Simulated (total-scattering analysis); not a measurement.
# Coordination and bond angles in glassy 48SiO₂–42Al₂O₃–10Li₂O (mol %)

The sample is glassy 48SiO₂–42Al₂O₃–10Li₂O (mol %) at 300 K, 598 atoms in a periodic box. The method: classical molecular dynamics, Morse and Coulomb pair potential with partial charges (Pedone, Malavasi, Menziani, Cormack and Segre, J. Phys. Chem. B 110, 11780 (2006)). The density is 2.82 g/cm³. All curves are averages over 8.0 ps. How it was made: 598 atoms placed at random at 2.42 g/cm³, melted at 3500 K for 8 ps, cooled at 200 K/ps. So fast a quench leaves no time for crystals.

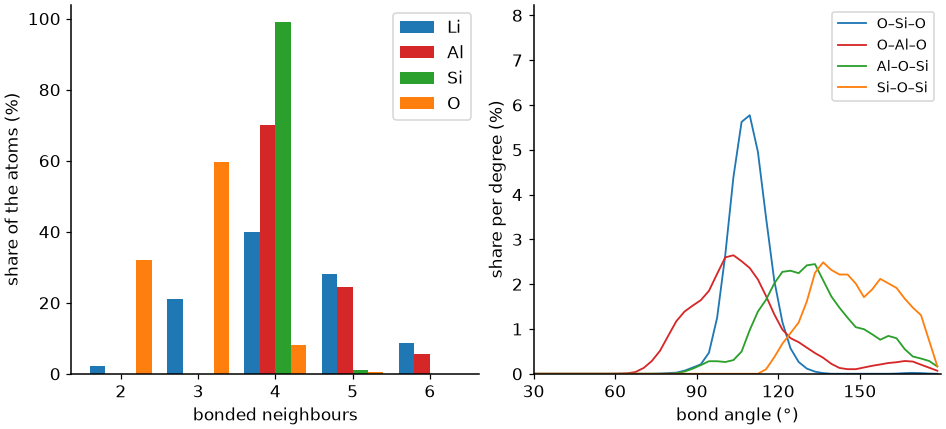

Two atoms count as bonded up to 2.04 Å for Si–O, 2.42 Å for Al–O and 2.76 Å for Li–O, each the first minimum of its pair function. 40 % of the Li atoms have four neighbours (4.20 on average). 70 % of the Al atoms have four neighbours (4.36 on average). Nearly all Si atoms have four neighbours. The O–Si–O angle is most often about 108°, near the 109.5° in a regular tetrahedron. The O–Al–O angle is most often about 103°. The Al–O–Si angle is most common between 118° and 136°. By bridging oxygens the silicon atoms divide into 4 % Q³ and 96 % Q⁴, the groups that ²⁹Si NMR tells apart.

Unless a measurement is named, the values are calculated.

Cost of the run (LAMMPS, dynamics of 19606 steps in all, Li32Al130Si75O361, 598 atoms): 63 s of wall time on 1 thread of Arm Neoverse V1, shared host.
